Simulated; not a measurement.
## Geometry relaxation of GaGe2P (part 1 of 3)

The run: geometry relaxation of GaGe2P (interface cell, 20 atoms in the cell). Method and program: DFT PBEsol, scalar-relativistic, plane waves, PAW, no spin polarisation.

The structure derives from an entry of the Crystallography Open Database. It belongs to a series of runs on one base structure; here: coherent stack. Figures and captions count atoms from 1; the log counts them from 0 in places.

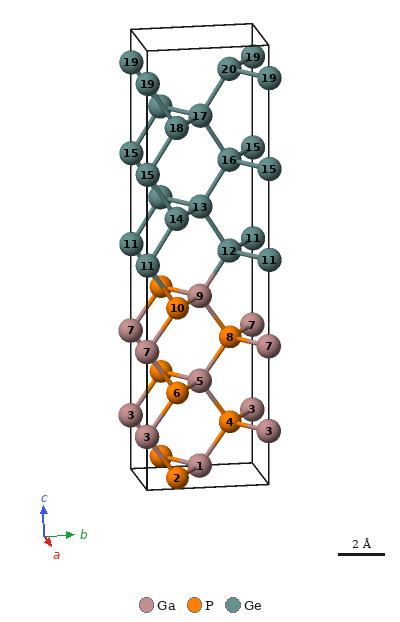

**Figure 1.** The structure as given in the input (ball-and-stick view of the reduced cell, seen slightly off an axis; atoms are numbered from 1 in the order of the input). An atom can appear more than once, as a periodic image.

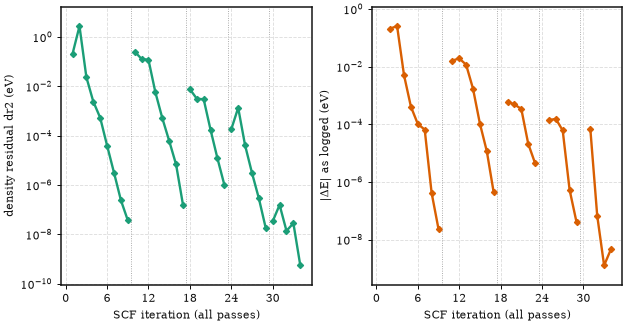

**Figure 2.** Convergence of the self-consistent field: density residual dr2 and size of the energy change against the SCF iteration. The dotted lines part the SCF passes of the relaxation: geometry steps, rejected trials and re-solves on a re-selected basis. The 5 passes take 5 to 9 iterations each, 34 in all.

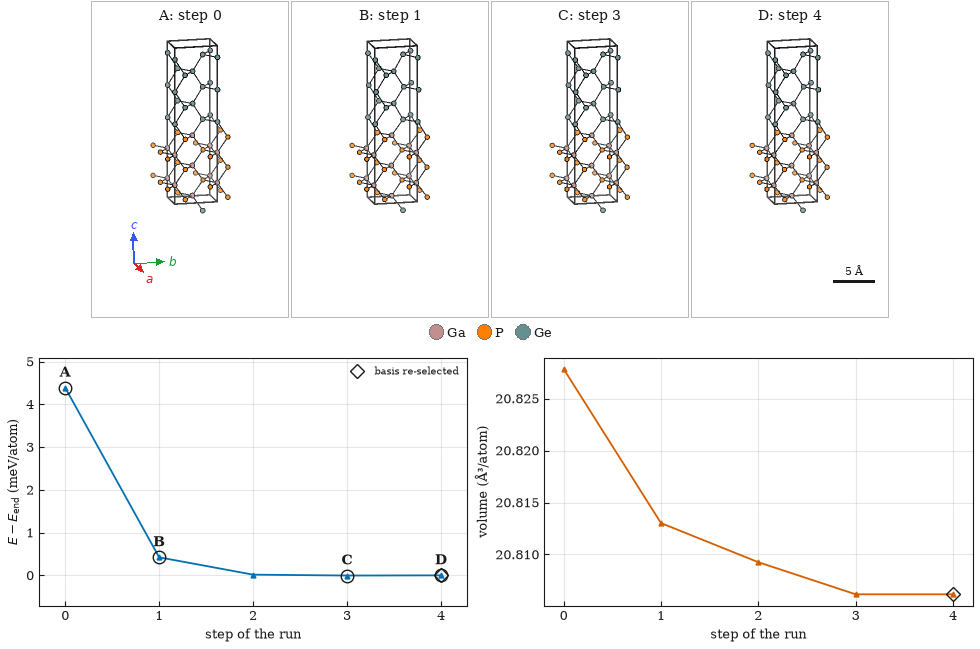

**Figure 3.** Frames of the relaxation (ball-and-stick view of the reduced cell, with bonded neighbours outside it, seen slightly off an axis) above the curves, on which the letters mark them (the first geometry is step 0 here and step 1 in the log).

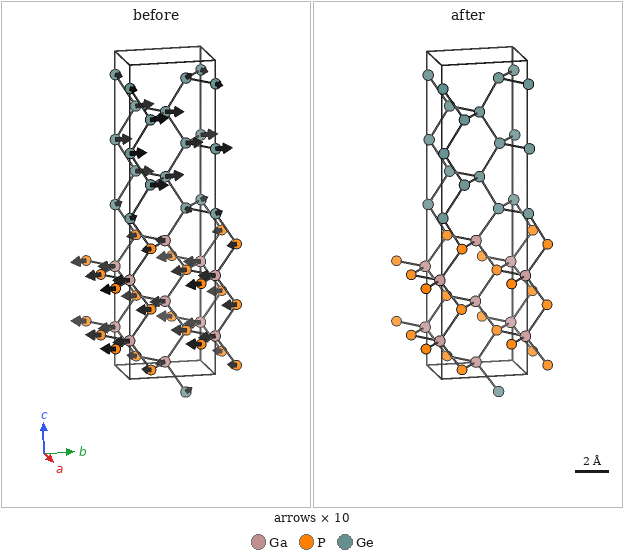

**Figure 4.** Before (left) and after (right) the relaxation, at one scale (ball-and-stick view of the reduced cell, with bonded neighbours outside it, seen slightly off an axis). The black arrows give the displacements, magnified 10 times. The largest moves relative to the cell, 0.12 Å, are those of Ge13, Ge14, Ge17 and Ge18. By element the largest moves are Ge 0.12 Å, Ga 0.11 Å, P 0.10 Å. Cell: a stays at 3.846 Å, b stays at 5.438 Å, c 19.918 → 19.897 Å (−0.1 %). Volume −0.1 %. Among the contacts that change: P10–Ge11 2.393 → 2.353 Å, Ga1–Ge20 2.393 → 2.421 Å, Ge11–Ge14 2.433 → 2.450 Å, Ge12–Ge13 2.434 → 2.420 Å. Among the angles that change: Ga9–Ge12–Ge11 109.3° → 111.6°, P2–Ge19–Ge20 109.3° → 107.0°, Ge16–Ge17–Ge20 115.7° → 117.8°. The energy falls by 4.4 meV per atom in 3 geometry steps. Largest force component: 0.21 eV/Å at the start, 0.0049 eV/Å at the end. The pressure goes from 2.44 to 2.47 GPa. A last SCF at the same geometry on a re-selected plane-wave basis shifts the energy by +0.0 meV per atom. (Atoms are counted from 1 in the order of the input.)

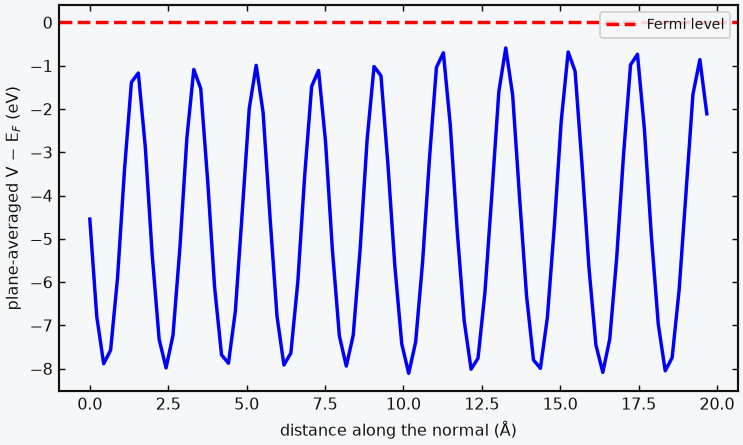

**Figure 5.** Plane average of the electrostatic potential energy of an electron across the cell, from the Fermi level.

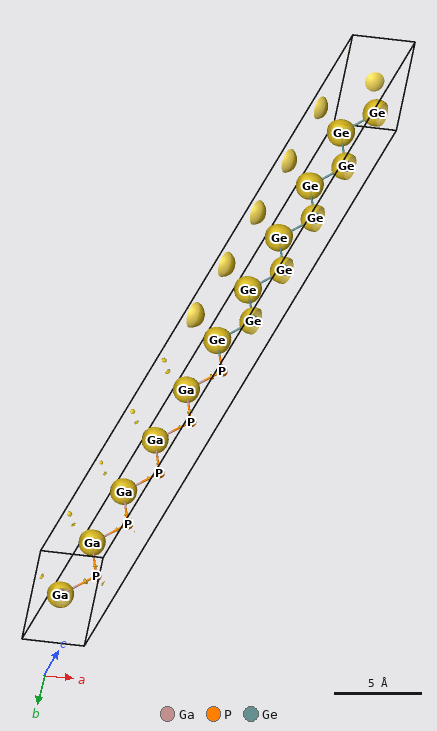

**Figure 6.** Isosurface of the valence pseudo-density at 0.8 e/Å³ (yellow), seen at an oblique angle. Sticks mark near contacts. The outline is the calculation cell. At this value the density breaks into separate islands; it holds about 65 % of the electrons treated as valence (semicore included). It is pinched off along the Ga–P (2.35 Å), Ge–P (2.35 Å), Ge–Ge (2.39 Å) and Ga–Ge (2.42 Å) contacts. On the grid the lowest density along these lines, outside the cores, is 0.54 e/Å³ (Ga–P, 2.35 Å), 0.58 e/Å³ (Ge–P, 2.35 Å), 0.55 e/Å³ (Ge–Ge, 2.39 Å) and 0.49 e/Å³ (Ga–Ge, 2.42 Å). The fields are those of the smooth PAW valence density.

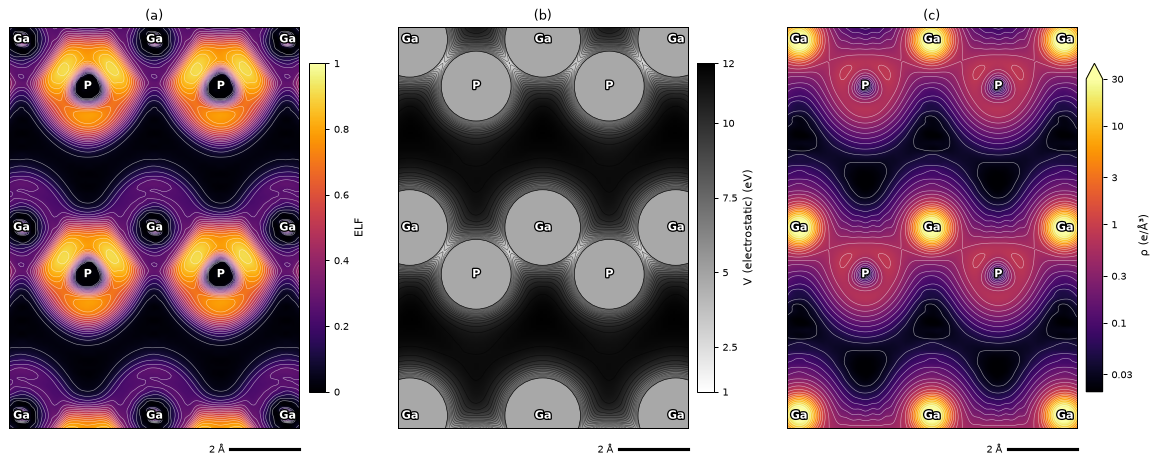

**Figure 7.** (a) ELF; (b) electrostatic potential (local pseudopotential plus Hartree) felt by an electron; (c) valence electron density on the (001) plane of the calculation cell. Grey discs, where drawn, cover atomic cores. Ga–P (2.35 Å): ρ at the midpoint is about 0.56 e/Å³; the ELF is about 0.75 at the midpoint. Away from the nuclei the density in this plane falls to 0.02 e/Å³ at its lowest. Outside the cores the potential energy rises away from the atoms and is highest about 2.3 Å from the nearest atoms; outside the discs it spans about 11 eV, and its zero is arbitrary.

The input and output of the run follow.

## Input file
```yaml
crystal:
  lattice:
    - [3.8455650078, 0.0, 0.0]
    - [0.0, 5.438450189, 0.0]
    - [19.226734232, -27.1963593388, 19.9176898251]
  atoms:
    - { symbol: Ga, position: [0.3744905561, -0.3744644716, 0.0251033129] }
    - { symbol: P, position: [0.8744905561, 0.3755355284, 0.0251033129] }
    - { symbol: Ga, position: [0.3918358306, -0.3917094362, 0.1216397346] }
    - { symbol: P, position: [0.8918358306, 0.3582905638, 0.1216397346] }
    - { symbol: Ga, position: [0.409181105, -0.4089544008, 0.2181761563] }
    - { symbol: P, position: [0.909181105, 0.3410455992, 0.2181761563] }
    - { symbol: Ga, position: [0.4265263795, -0.4261993655, 0.314712578] }
    - { symbol: P, position: [0.9265263795, 0.3238006345, 0.314712578] }
    - { symbol: Ga, position: [0.4438716539, -0.4434443301, 0.4112489996] }
    - { symbol: P, position: [0.9438716539, 0.3065556699, 0.4112489996] }
    - { symbol: Ge, position: [0.4439210063, -0.4374985014, 0.5112390365] }
    - { symbol: Ge, position: [0.9438223016, 0.3006098412, 0.5112589628] }
    - { symbol: Ge, position: [0.4265757319, -0.4202535368, 0.6147026148] }
    - { symbol: Ge, position: [0.9264770271, 0.3178548059, 0.6147225411] }
    - { symbol: Ge, position: [0.4092304574, -0.4030085721, 0.7181661931] }
    - { symbol: Ge, position: [0.9091317526, 0.3350997705, 0.7181861194] }
    - { symbol: Ge, position: [0.3918851829, -0.3857636075, 0.8216297714] }
    - { symbol: Ge, position: [0.8917864782, 0.3523447351, 0.8216496977] }
    - { symbol: Ge, position: [0.3745399085, -0.3685186429, 0.9250933498] }
    - { symbol: Ge, position: [0.8744412037, 0.3695896997, 0.9251132761] }
basis:
  ecutwfc: 420
kpoints:
  mp_grid: { grid: [9, 7, 2] }
hamiltonian:
  xc: pbesol
scf:
  occupations: { method: gaussian, width: 0.1 }
output:
  forces: true
  stress: true
  eigenvalues: true
  populations: true
  write_density: true
  write_potential: true
  elf: true
  volumetric_format: npy
relax:
  adjacent_minimum: "off"
  f_tol: 0.02
  max_steps: 70
  cell: { fix: [a, b, gamma], stress_tol: 0.15 }
```

Launch command:
```bash
dft run input.yaml --threads 2 --pin off --max-ram 5120MiB --backend cpu --events-out ev --progress --plain --runs-dir out
```

## Log
```
Engine: dft, x86_64-unknown-linux-gnu
Pseudopotentials: kind: paw
Pseudopotential: Ga, paw, valence charge 13, recommended cutoff 420 eV (normal), Ga.paw
Pseudopotential: P, paw, valence charge 5, recommended cutoff 420 eV (normal), P.paw
Pseudopotential: Ge, paw, valence charge 14, recommended cutoff 420 eV (normal), Ge.paw
Functional definition: PBEsol
  exchange = pbesol_x
  correlation = pbesol_c
Crystal: 20 atoms, lattice volume = 416.557 Å³
Basis set: ecut = 420 eV, 8125 PW (Γ), exchange–correlation on 54×80×540 points (8 copies of the dense FFT grid, shifted against one another)
Bands: 138, of which v1, the nominal top of the filled ones, is band 115 counted from 1 (114 counted from 0)
Symmetry: 1 space group operations
Space group: P1 (ITA 1), of the structure as read, at distance tolerance 7.5e-5 Å
k-points: 64 of 126 (time reversal used)
Non-local potential: Ga, projectors of the file, l = 0: 2, l = 1: 2, l = 2: 3, l = 3: 1
Non-local potential: P, projectors of the file, l = 0: 2, l = 1: 2, l = 2: 2
Non-local potential: Ge, projectors of the file, l = 0: 2, l = 1: 2, l = 2: 3, l = 3: 1
PAW form: soft (Blöchl's): semilocal exchange-correlation on the pseudo side does not see the compensation charge
PAW frozen core: Ga, regenerated for the run's functional, and the local potential with it (the file was generated under x = pbe(κ = 0.804, μ = 0.2195149727645171), c = pbe(β = 0.06672455060314922))
PAW frozen core: P, regenerated for the run's functional, and the local potential with it (the file was generated under x = pbe(κ = 0.804, μ = 0.2195149727645171), c = pbe(β = 0.06672455060314922))
PAW frozen core: Ge, regenerated for the run's functional, and the local potential with it (the file was generated under x = pbe(κ = 0.804, μ = 0.2195149727645171), c = pbe(β = 0.06672455060314922))
PAW one-centre angular grid: Ga, 590 points (default); XC on 64 Gauss nodes
PAW one-centre angular grid: P, 110 points (default); XC on 64 Gauss nodes
PAW one-centre angular grid: Ge, 590 points (default); XC on 64 Gauss nodes
Initial density: superposition of atomic densities (neutral atoms: chi_scale 0, normalization atom), corrected by the library's trained network
Initial wavefunctions: pseudopotential atomic-orbital guess
Functional: x = pbesol(κ = 0.804, μ = 0.12345679012345678), c = pbesol(β = 0.046)
SCF iter   1: F=—  HF=-64954.508863 eV  |F-HF|=—  |Δ(HF+E_count)|=         —  Δρ=3.61e-3  dr2=2.12e-1  ethr=1.77e-3  ⟨swp⟩=6.6  Hψ=34857  notcnv=0  defer=56
preconditioner: auto → LDOS  [metal: Δε(μ)=0.073 eV  Ē_g=18.942 eV  σ=0.100 eV  W_gap=0.39  n_scr=108 (ndim 8)  ℏωp=27.6 eV  f_vac=0.030  D(μ)=0.36/eV (n_scr^D=2)  β→1.0]
SCF iter   2: F=—  HF=-64954.720392 eV  |F-HF|=—  |Δ(HF+E_count)|=   2.12e-1  Δρ=5.64e-3  dr2=2.76e0  ethr=9.21e-5  ⟨swp⟩=3.0  Hψ=16403  notcnv=0  defer=1027
SCF iter   3: F=—  HF=-64954.464286 eV  |F-HF|=—  |Δ(HF+E_count)|=   2.56e-1  Δρ=1.29e-3  dr2=2.35e-2  ethr=9.21e-5  ⟨swp⟩=2.3  Hψ=17348  notcnv=0  defer=294
SCF iter   4: F=—  HF=-64954.459163 eV  |F-HF|=—  |Δ(HF+E_count)|=   5.12e-3  Δρ=3.87e-4  dr2=2.43e-3  ethr=1.02e-5  ⟨swp⟩=2.5  Hψ=11228  notcnv=0  defer=93
SCF iter   5: F=—  HF=-64954.458751 eV  |F-HF|=—  |Δ(HF+E_count)|=   4.12e-4  Δρ=1.68e-4  dr2=5.38e-4  ethr=1.06e-6  ⟨swp⟩=2.8  Hψ=12387  notcnv=0  defer=93
SCF iter   6: F=—  HF=-64954.458648 eV  |F-HF|=—  |Δ(HF+E_count)|=   1.03e-4  Δρ=5.00e-5  dr2=4.00e-5  ethr=2.34e-7  ⟨swp⟩=2.3  Hψ=10351  notcnv=0  defer=93
SCF iter   7: F=—  HF=-64954.458714 eV  |F-HF|=—  |Δ(HF+E_count)|=   6.56e-5  Δρ=1.71e-5  dr2=3.21e-6  ethr=1.74e-8  ⟨swp⟩=2.5  Hψ=12501  notcnv=0  defer=93
SCF iter   8: F=—  HF=-64954.458714 eV  |F-HF|=—  |Δ(HF+E_count)|=   4.20e-7  Δρ=6.61e-6  dr2=2.46e-7  ethr=1.40e-9  ⟨swp⟩=2.6  Hψ=10968  notcnv=0  defer=93
SCF iter   9: F=-64954.458714 eV  HF=-64954.458714 eV  |F-HF|=1.00e-8  |Δ(HF+E_count)|=   2.33e-8  Δρ=2.34e-6  dr2=3.76e-8  ethr=4.35e-11  ⟨swp⟩=17.1  Hψ=69779  notcnv=0
SCF 1 converged in 9 iterations: F = -64954.458714 eV  dr2 = 3.76e-8
  greatest PAW one-centre occupation: 0.998 electrons in one spin orbital (limit 2), on the Ge atom at site 18 (counted from 0), in its partial waves of l = 2
relax step   1: F+E_penalty+E_count = -64954.45871365 eV  Δ(F+E_penalty+E_count) = +0.000e0 eV  max|allowed force component| = 2.091e-1 eV/Å  Δτ_max = 0.0000 Å  P = +2.439 GPa  Ω = 416.557 Å³  fix = [a, b, gamma]  reactions: a +4.393, b +3.124 GPa; gamma +0.005 GPa/rad  (9 SCF iters, dr2 threshold 1.00e-7 eV, accepted)
Crystal: 20 atoms, lattice volume = 416.260 Å³
Basis set: ecut = 420 eV, 8121 PW (Γ), exchange–correlation on 54×80×540 points (8 copies of the dense FFT grid, shifted against one another)
Initial density: handed on by an earlier stage of this run
Initial wavefunctions: those handed on with the density
iter 1 solved again at ethr=1.11e-4 eV; its pass at ethr=3.10e-3 eV (dr2=2.55e-1 eV) is discarded
```

Run time: a run of the PBEsol cell relaxation behind this (20 atoms in its input) took 24 min (wall time) on 2 threads of Intel Xeon Platinum 8259CL (Skylake/Cascade Lake), with a peak memory of 2.8 GiB. The host was shared with other jobs. The program was a development build.
